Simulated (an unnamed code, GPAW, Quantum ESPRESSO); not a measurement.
# Monolayer H-WS2: surface electronic structure, part 4 of 7

Aim: the bands that angle-resolved photoemission would see on monolayer H-WS2, and the vacuum level. Spin–orbit coupling is left out of the bands unless a step names it.

From the literature, measured:
- Band energy, valence band maximum at K, binding energy below Fermi level: 1.59 eV (nanoARPES, EDC fit; CVD island on bilayer graphene/SiC, n-type; 300 K; Relative to Fermi level, so depends on substrate and doping; peak positions vary up to 70 meV on the same substrate). “Nanoscale mapping of quasiparticle band alignment”, 2019, pmc:6650412.
- Band energy, conduction band minimum at K against Fermi level: 0.78 eV (time-resolved ARPES; singly-oriented epitaxial single layer on Au(111), photoexcited; 300 K; Relative to Fermi level set by Au(111) substrate; transiently populated band after photoexcitation; 390 meV resolution.). “Larger than 80\,% Valley Polarization of Free Carriers in Singly-Oriented Single Layer WS2 on Au(111)”, 2019, arxiv:1907.10553.
- Band energy, valence band top at K above that at Gamma, twist angle 43 deg: 0.34 eV (nano-ARPES; CVD monolayer flake 2 transferred onto epitaxial graphene; 70 K; Strained flake on graphene; this energy difference is strain sensitive and was used to determine the strain from DFT). “Strain and Spin-Orbit Coupling Engineering in Twisted WS2/Graphene Heterobilayer”, 2021, pmc:8625993.

unnamed code, Quantum ESPRESSO 7.5 and GPAW 26.7.0; DFT, PBEsol, plane-wave PAW, default files, scalar-relativistic (the session's first sound run).

So far, gap on the k-mesh (eV): step 3 (relaxing the atoms, PBEsol) 1.99; step 5 (Quantum ESPRESSO: self-consistent run) 1.99.

## Step 7: Projected DOS and spectra

Level of this step: DFT, PBEsol, plane waves, ultrasoft GBRV pseudopotentials, scalar-relativistic (Quantum ESPRESSO).

projwfc.x splits the states by atom and shell, which the spectra need, since each shell has its own cross section.

File projwfc.in:

```
&projwfc
  prefix = 'pes'
  outdir = './tmp'
  filpdos = 'pes'
  ngauss = 0
  degauss = 0.00882
  DeltaE = 0.05
  Emin = -28.41
  Emax = 13.59
/
```

On the command line:

```sh
> OMP_NUM_THREADS=1 mpirun -n 8 projwfc.x -in projwfc.in > projwfc.out
```

Log:

```text
[banner, memory and clock lines left out]
Program PROJWFC v.7.5 starts

          URL

     ./tmp/pes.save/

     IMPORTANT: XC functional enforced from input :
     Exchange-correlation= PBESOL
                           (   1   4  10   8   0   0   0)
     Any further DFT definition will be discarded
     Please, verify this is what you really want

     negative rho (up, down):  6.755E-02 0.000E+00

     Gaussian broadening (read from input): ngauss,degauss=   0    0.008820

     Calling projwave ....
     one sub-group per band group will be used

     linear algebra parallelized on   4 procs

  Problem Sizes
  natomwfc =           21
  nx       =           11
  nbnd     =           21
  nkstot   =           19
  npwx     =          571
  nkb      =           62

     Atomic states used for projection
     (read from pseudopotential files):

     state #   1: atom   1 (S  ), wfc  1 (l=0 m= 1)
     state #   2: atom   1 (S  ), wfc  2 (l=1 m= 1)
     state #   3: atom   1 (S  ), wfc  2 (l=1 m= 2)
     state #   4: atom   1 (S  ), wfc  2 (l=1 m= 3)
     state #   5: atom   2 (W  ), wfc  1 (l=0 m= 1)
     state #   6: atom   2 (W  ), wfc  2 (l=1 m= 1)
     state #   7: atom   2 (W  ), wfc  2 (l=1 m= 2)
     state #   8: atom   2 (W  ), wfc  2 (l=1 m= 3)
     state #   9: atom   2 (W  ), wfc  3 (l=2 m= 1)
     state #  10: atom   2 (W  ), wfc  3 (l=2 m= 2)
     state #  11: atom   2 (W  ), wfc  3 (l=2 m= 3)
     state #  12: atom   2 (W  ), wfc  3 (l=2 m= 4)
     state #  13: atom   2 (W  ), wfc  3 (l=2 m= 5)
     state #  14: atom   2 (W  ), wfc  4 (l=0 m= 1)
     state #  15: atom   2 (W  ), wfc  5 (l=1 m= 1)
     state #  16: atom   2 (W  ), wfc  5 (l=1 m= 2)
     state #  17: atom   2 (W  ), wfc  5 (l=1 m= 3)
     state #  18: atom   3 (S  ), wfc  1 (l=0 m= 1)
     state #  19: atom   3 (S  ), wfc  2 (l=1 m= 1)
     state #  20: atom   3 (S  ), wfc  2 (l=1 m= 2)
     state #  21: atom   3 (S  ), wfc  2 (l=1 m= 3)

 k =   0.0000000000  0.0000000000  0.0000000000
==== e(   1) =   -73.80598 eV ====
     psi = 0.970*[#   5]+0.009*[#   2]+0.009*[#  19]+0.007*[#  14]+0.002*[#   9]
          +0.002*[#   1]+0.002*[#  18]
    |psi|^2 = 1.000
==== e(   2) =   -38.09967 eV ====
     psi = 0.974*[#   6]+0.009*[#  15]+0.004*[#   2]+0.004*[#  19]+0.004*[#   1]
          +0.004*[#  18]
    |psi|^2 = 1.000
==== e(   3) =   -37.87570 eV ====
     psi = 0.483*[#   7]+0.483*[#   8]+0.016*[#  16]+0.016*[#  17]
    |psi|^2 = 1.000
==== e(   4) =   -37.87570 eV ====
     psi = 0.483*[#   7]+0.483*[#   8]+0.016*[#  16]+0.016*[#  17]
    |psi|^2 = 1.000
==== e(   5) =   -14.88192 eV ====
     psi = 0.411*[#  14]+0.276*[#  18]+0.276*[#   1]+0.014*[#   5]+0.011*[#   2]
          +0.011*[#  19]
    |psi|^2 = 0.999
==== e(   6) =   -13.18071 eV ====
     psi = 0.423*[#  15]+0.279*[#   1]+0.278*[#  18]+0.018*[#   6]
    |psi|^2 = 0.998
==== e(   7) =    -6.49318 eV ====
     psi = 0.319*[#   9]+0.246*[#  19]+0.246*[#   2]+0.055*[#   1]+0.055*[#  18]
          +0.049*[#  14]+0.015*[#   5]
    |psi|^2 = 0.985
==== e(   8) =    -2.72589 eV ====
     psi = 0.330*[#  12]+0.330*[#  13]+0.082*[#  20]+0.082*[#  21]+0.081*[#   3]
          +0.081*[#   4]+0.001*[#  16]+0.001*[#  17]
    |psi|^2 = 0.989
==== e(   9) =    -2.72589 eV ====
     psi = 0.330*[#  12]+0.330*[#  13]+0.082*[#  20]+0.082*[#  21]+0.081*[#   3]
          +0.081*[#   4]+0.001*[#  16]+0.001*[#  17]
    |psi|^2 = 0.989
==== e(  10) =    -2.16971 eV ====
     psi = 0.489*[#   2]+0.487*[#  19]+0.010*[#  15]+0.007*[#   6]
    |psi|^2 = 0.994
==== e(  11) =    -1.42239 eV ====
     psi = 0.261*[#  10]+0.261*[#  11]+0.116*[#   3]+0.116*[#   4]+0.115*[#  20]
          +0.115*[#  21]
    |psi|^2 = 0.985
==== e(  12) =    -1.42239 eV ====
     psi = 0.261*[#  10]+0.261*[#  11]+0.116*[#   3]+0.116*[#   4]+0.115*[#  20]
          +0.115*[#  21]
    |psi|^2 = 0.985
==== e(  13) =    -0.11557 eV ====
     psi = 0.603*[#   9]+0.175*[#  19]+0.173*[#   2]+0.009*[#   1]+0.008*[#  18]

    |psi|^2 = 0.969
==== e(  14) =     3.14001 eV ====
     psi = 0.219*[#  10]+0.219*[#  11]+0.133*[#   3]+0.133*[#   4]+0.126*[#  20]
          +0.126*[#  21]
    |psi|^2 = 0.956
==== e(  15) =     3.14001 eV ====
     psi = 0.219*[#  10]+0.219*[#  11]+0.133*[#   3]+0.133*[#   4]+0.126*[#  20]
          +0.126*[#  21]
    |psi|^2 = 0.956
==== e(  16) =     3.29910 eV ====
     psi = 0.166*[#  20]+0.166*[#  21]+0.160*[#  12]+0.160*[#  13]+0.158*[#   3]
          +0.158*[#   4]+0.009*[#  16]+0.009*[#  17]
    |psi|^2 = 0.987
[...]
psi = 0.166*[#  20]+0.166*[#  21]+0.160*[#  12]+0.160*[#  13]+0.158*[#   3]
          +0.158*[#   4]+0.009*[#  16]+0.009*[#  17]
[...]
psi = 0.102*[#  14]+0.032*[#   1]+0.032*[#  18]+0.019*[#   9]+0.010*[#   2]
          +0.010*[#  19]
[...]
psi = 0.073*[#  15]+0.024*[#   1]+0.024*[#  18]
[...]
psi = 0.331*[#  14]+0.095*[#  18]+0.094*[#   1]+0.034*[#   2]+0.034*[#  19]
          +0.009*[#   9]
[...]
psi = 0.020*[#  14]+0.010*[#   9]+0.004*[#   1]+0.004*[#  18]+0.002*[#   2]
          +0.002*[#  19]
[...]
k =   0.0000000000  0.0962250449  0.0000000000
[...]
+0.002*[#  14]+0.002*[#   9]
[...]
+0.004*[#  19]
[...]
psi = 0.484*[#   7]+0.484*[#   8]+0.015*[#  16]+0.015*[#  17]
[...]
+0.016*[#   5]+0.010*[#   2]+0.010*[#  19]+0.001*[#   3]+0.001*[#   4]
          +0.001*[#  20]+0.001*[#  21]+0.001*[#   9]
[...]
+0.005*[#  11]
[...]
+0.049*[#  14]+0.013*[#   5]+0.002*[#  12]+0.002*[#  13]
[...]
+0.083*[#   4]+0.018*[#  14]+0.007*[#   1]+0.007*[#  18]+0.002*[#  16]
          +0.002*[#  17]
[...]
+0.086*[#   4]+0.004*[#  16]+0.004*[#  17]
[...]
+0.031*[#   4]+0.031*[#  20]+0.031*[#  21]+0.017*[#  15]+0.003*[#   6]

[...]
+0.117*[#  21]
[...]
+0.100*[#   4]+0.099*[#  20]+0.099*[#  21]+0.004*[#   6]
[...]
+0.008*[#  12]+0.008*[#  13]+0.008*[#  16]+0.008*[#  17]+0.003*[#   3]
          +0.003*[#   4]+0.003*[#  20]+0.003*[#  21]
[...]
+0.132*[#  21]+0.013*[#   2]+0.012*[#  19]+0.010*[#   9]+0.010*[#  14]
          +0.009*[#   1]+0.007*[#  18]+0.001*[#  16]+0.001*[#  17]
[...]
+0.094*[#   4]+0.022*[#  18]+0.020*[#   1]+0.009*[#  15]+0.006*[#  19]
          +0.004*[#   2]
[...]
+0.007*[#   4]+0.007*[#  20]+0.007*[#  21]+0.002*[#   9]
[...]
k =   0.0000000000  0.2886751346  0.0000000000
[...]
+0.002*[#   9]+0.001*[#   1]+0.001*[#  18]
[...]
+0.002*[#   4]+0.002*[#  19]+0.002*[#  20]+0.002*[#  21]
[...]
+0.001*[#   4]+0.001*[#  20]+0.001*[#  21]
[...]
+0.004*[#   8]+0.003*[#   9]
[...]
+0.003*[#   7]+0.003*[#   8]
[...]
+0.130*[#  21]+0.023*[#  16]+0.023*[#  17]
[...]
+0.005*[#  10]+0.005*[#  11]
[...]
+0.014*[#  17]+0.013*[#   1]+0.013*[#  18]+0.012*[#  14]
[...]
+0.008*[#   1]+0.007*[#  18]+0.004*[#  16]+0.004*[#  17]
[...]
+0.104*[#  21]+0.006*[#  16]+0.006*[#  17]
[...]
+0.003*[#  20]+0.003*[#  21]+0.002*[#   5]
[...]
k =   0.0000000000  0.3849001794  0.0000000000
[...]
+0.001*[#  12]+0.001*[#  13]
[...]
+0.002*[#   1]+0.002*[#  18]+0.001*[#   2]+0.001*[#  19]
[...]
+0.005*[#  21]+0.004*[#   9]
[...]
+0.001*[#   2]+0.001*[#  19]
[...]
+0.014*[#   1]+0.003*[#   6]
[...]
+0.006*[#  16]+0.006*[#  17]+0.004*[#   1]+0.004*[#  18]
[...]
+0.008*[#  20]+0.008*[#  21]+0.003*[#  12]+0.003*[#  13]
[...]
psi = 0.043*[#  15]+0.002*[#   1]+0.002*[#  18]
[...]
k =   0.0000000000  0.4811252243  0.0000000000
[...]
+0.006*[#  19]+0.002*[#   1]+0.002*[#  18]+0.001*[#  14]
[...]
+0.008*[#  16]+0.008*[#  17]+0.003*[#   1]+0.003*[#  18]
[...]
+0.004*[#   2]+0.004*[#  19]+0.003*[#  10]+0.003*[#  11]
[...]
k =   0.0000000000 -0.5773502692  0.0000000000
[...]
k =   0.0833333333  0.1443375673  0.0000000000
[...]
psi = 0.484*[#   7]+0.484*[#   8]+0.014*[#  16]+0.014*[#  17]
[...]
+0.054*[#   4]+0.053*[#  20]+0.053*[#  21]+0.029*[#  15]
[...]
k =   0.0833333333  0.2405626121  0.0000000000
[...]
k =   0.0833333333  0.3367876570  0.0000000000
[...]
k =   0.0833333333  0.4330127019  0.0000000000
[...]
k =   0.0833333333  0.5292377467  0.0000000000
[...]
k =   0.1666666667  0.2886751346  0.0000000000
[...]
k =   0.1666666667  0.3849001794  0.0000000000
[...]
k =   0.1666666667  0.4811252243  0.0000000000
[...]
k =   0.1666666667  0.5773502692  0.0000000000
[...]
k =   0.2500000000  0.4330127019  0.0000000000
[...]
+0.003*[#  17]+0.002*[#   1]+0.002*[#  18]+0.002*[#  14]
[...]
+0.002*[#   2]+0.002*[#  19]+0.002*[#   1]+0.002*[#  18]
[...]
+0.005*[#  17]+0.003*[#  14]+0.002*[#   1]+0.002*[#  18]
[...]
+0.005*[#  16]+0.005*[#  17]+0.003*[#   1]+0.003*[#  18]
[...]
+0.017*[#  19]+0.016*[#   5]+0.007*[#   9]
[...]
+0.002*[#   9]+0.001*[#   1]+0.001*[#  18]
[...]
k =   0.2500000000  0.5292377467  0.0000000000
[...]
+0.003*[#  21]+0.002*[#  16]+0.002*[#  17]
[...]
+0.129*[#  21]+0.007*[#  15]+0.004*[#  18]+0.004*[#   1]
[...]
+0.006*[#  18]+0.006*[#   1]
[...]
+0.016*[#  15]+0.002*[#   6]
[...]
+0.007*[#   2]+0.007*[#  19]
[...]
+0.003*[#  16]+0.003*[#  17]
[...]
+0.103*[#   4]+0.001*[#   1]+0.001*[#  18]+0.001*[#  15]
[...]
+0.003*[#   3]+0.003*[#   4]+0.003*[#  20]+0.003*[#  21]
[...]
+0.011*[#   5]+0.006*[#  19]+0.006*[#   2]
[...]
+0.018*[#   3]+0.018*[#   4]+0.018*[#  20]+0.018*[#  21]+0.011*[#   2]
          +0.011*[#  19]+0.005*[#   9]+0.005*[#   1]+0.005*[#  18]+0.004*[#   5]
          +0.001*[#   7]+0.001*[#   8]
[...]
+0.001*[#   1]+0.001*[#  18]
[...]
+0.012*[#  12]+0.012*[#  13]+0.010*[#   2]+0.010*[#  19]+0.004*[#   3]
          +0.004*[#   4]+0.004*[#  20]+0.004*[#  21]+0.002*[#   9]
[...]
k =   0.3333333333  0.5773502692  0.0000000000
[...]
+0.004*[#  18]+0.003*[#  12]+0.003*[#  13]
[...]
+0.003*[#  13]+0.003*[#  20]+0.003*[#  21]
[...]
+0.005*[#  21]
[...]
+0.048*[#  13]+0.008*[#  19]+0.007*[#   2]+0.006*[#   7]+0.006*[#   8]

[...]
+0.002*[#  19]
[...]
+0.134*[#   4]
[...]
+0.159*[#   9]+0.004*[#   5]
[...]
+0.100*[#  17]+0.068*[#  12]+0.068*[#  13]+0.007*[#   7]+0.007*[#   8]

[...]
+0.071*[#  18]+0.013*[#  16]+0.013*[#  17]+0.005*[#   7]+0.005*[#   8]

[...]
+0.009*[#   6]
[...]
+0.050*[#  18]
[...]
psi = 0.358*[#  12]+0.358*[#  13]+0.061*[#   3]+0.061*[#   4]+0.061*[#  20]
          +0.061*[#  21]+0.016*[#  16]+0.016*[#  17]
[...]
==== e(  14) =     2.13314 eV ====
     psi = 0.792*[#   9]+0.101*[#  14]+0.018*[#   3]+0.018*[#   4]+0.018*[#  20]
          +0.018*[#  21]
    |psi|^2 = 0.968
==== e(  15) =     3.35037 eV ====
     psi = 0.225*[#  10]+0.225*[#  11]+0.105*[#  20]+0.105*[#  21]+0.105*[#   3]
          +0.105*[#   4]
    |psi|^2 = 0.871
==== e(  16) =     4.29862 eV ====
     psi = 0.308*[#  12]+0.308*[#  13]+0.157*[#   2]+0.156*[#  19]+0.013*[#   1]
          +0.013*[#  18]+0.004*[#  16]+0.004*[#  17]
    |psi|^2 = 0.964
==== e(  17) =     5.97899 eV ====
     psi = 0.281*[#  10]+0.281*[#  11]+0.155*[#  19]+0.155*[#   2]+0.060*[#  18]
          +0.059*[#   1]
    |psi|^2 = 0.991
==== e(  18) =     6.70313 eV ====
     psi = 0.388*[#  14]+0.049*[#   3]+0.049*[#   4]+0.049*[#  20]+0.049*[#  21]
          +0.029*[#   9]+0.014*[#   5]
    |psi|^2 = 0.628
==== e(  19) =     7.30500 eV ====
     psi = 0.170*[#  16]+0.170*[#  17]+0.042*[#  12]+0.042*[#  13]+0.013*[#   3]
          +0.013*[#   4]+0.013*[#  20]+0.013*[#  21]+0.001*[#   7]+0.001*[#   8]

    |psi|^2 = 0.480
==== e(  20) =     9.40563 eV ====

    |psi|^2 = 0.001
==== e(  21) =    10.67496 eV ====
     psi = 0.214*[#  16]+0.214*[#  17]+0.023*[#  12]+0.023*[#  13]+0.021*[#   1]
          +0.021*[#  18]+0.011*[#   2]+0.011*[#  19]+0.002*[#   7]+0.002*[#   8]

    |psi|^2 = 0.542

Lowdin Charges:

     Atom #   1: total charge =   5.6349, s =  1.5397,
     Atom #   1: total charge =   5.6349, p =  4.0951, pz=  1.4974, px=  1.2989, py=  1.2989,
     Atom #   1: total charge =   5.6349, d =  0.0000, dz2=  0.0000, dxz=  0.0000, dyz=  0.0000, dx2-y2=  0.0000, dxy=  0.0000,
     Atom #   2: total charge =  14.5857, s =  2.4318,
     Atom #   2: total charge =  14.5857, p =  7.2767, pz=  2.4346, px=  2.4210, py=  2.4210,
     Atom #   2: total charge =  14.5857, d =  4.8772, dz2=  1.0791, dxz=  0.9120, dyz=  0.9120, dx2-y2=  0.9870, dxy=  0.9870,
     Atom #   3: total charge =   5.6343, s =  1.5392,
     Atom #   3: total charge =   5.6343, p =  4.0951, pz=  1.4977, px=  1.2987, py=  1.2987,
     Atom #   3: total charge =   5.6343, d =  0.0000, dz2=  0.0000, dxz=  0.0000, dyz=  0.0000, dx2-y2=  0.0000, dxy=  0.0000,
     Spilling Parameter:   0.0056
```

Numbers from this step:

```
gap from the DOS mesh                          : 1.989 eV
share of occupied states in no projected shell : 0.0077 of the occupied states in the window
```

This run's widths, added to any smearing of the DOS itself: Gaussian 0.2 eV, Lorentzian 0.2 eV plus 0.03 an eV of depth. Table of intensity by binding energy, zero at the valence-band maximum; values in % of the maximum within 13 eV:

| binding energy (eV) | 21.2 eV | 60 eV | 400 eV | 1486.7 eV | 5414.7 eV |
| --- | --- | --- | --- | --- | --- |
| 0.0 | 22.2 | 20.3 | 12.7 | 21.6 | 19.9 |
| 2.5 | 65.9 | 68.4 | 61.2 | 64.7 | 53.5 |
| 5.0 | 40.0 | 43.4 | 41.9 | 41.7 | 34.7 |
| 7.5 | 3.21 | 3.72 | 3.70 | 3.84 | 3.38 |
| 10.0 | 0.642 | 1.81 | 2.36 | 2.65 | 2.58 |
| 12.5 | - | 56.2 | 83.9 | 97.8 | 97.7 |
| 15.0 | - | 4.19 | 7.65 | 8.27 | 9.16 |

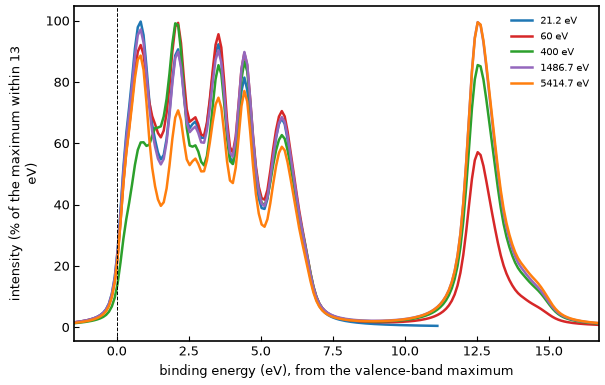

Intensity, plotted against binding energy.

Spectra as before, but with a recipe of its own (widths, and in some runs the light), which changes peak heights and what is resolved: Gaussian 0.2 eV, Lorentzian 0.2 eV plus 0.03 times the binding energy, unpolarised light, analyser at 54.7°, emission 30° from the normal, Fermi edge at 20 K; some photon energies differ too.

[end of part 4 of 7]

[Logs are printed without paths, hosts, clocks, repeated set-up lines and the standing remarks that a program may print on its own settings, such as how far it seeks lower states.]

[Hosts, paths, dates, database ids (printed as entryN), source tags and the programs' standing remarks are cut or masked in the printed files.]

[Maps of the electrostatic potential energy from the unnamed code leave out the sawtooth potential of an applied field or a dipole correction, so their vacuum need not be flat; work functions include it.]
